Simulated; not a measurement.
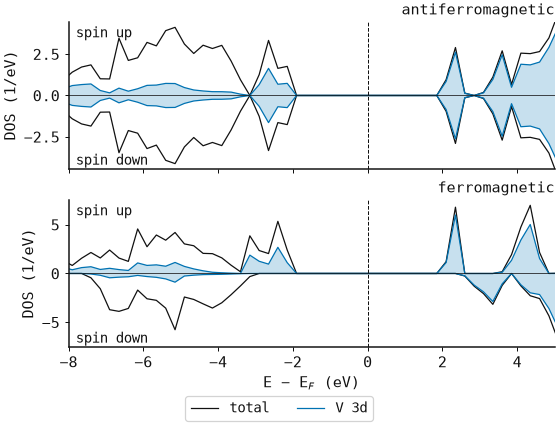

Spin-resolved densities of states of LiVO₂, space group R-3m (No. 166), 8 atoms in the cell, a database entry, rescaled, in two magnetic states on the same cell (spin down negative; each from its own Fermi level). DFT with r2SCAN, PAW plane waves, Ueff = 5.52 eV on V d; intersite V = 0.94 eV between V d and O p, spin-polarised, 4×7×4 k mesh, 500 eV cutoff.

> How does the magnetic order change the electronic structure?

Antiferromagnetic: net moment 0.0 μB, local moments 4.0 μB in all, gap 4.08 eV; ferromagnetic: net moment 4.0 μB, local moments 4.1 μB in all, gap 4.21 eV.

> Which of these states is lowest in energy?

The two lowest lie within 7 meV an atom, the antiferromagnetic one lower, which is too close to call at this level.

The atoms aren't at rest in this cell (largest force 0.7 eV/Å), so the relaxed material can differ.

Of two timed runs behind this (inputs of 8 atoms), the shorter took 86 s of wall time and the longer 1.9 min, on one thread (processor not recorded). The program was a development build.
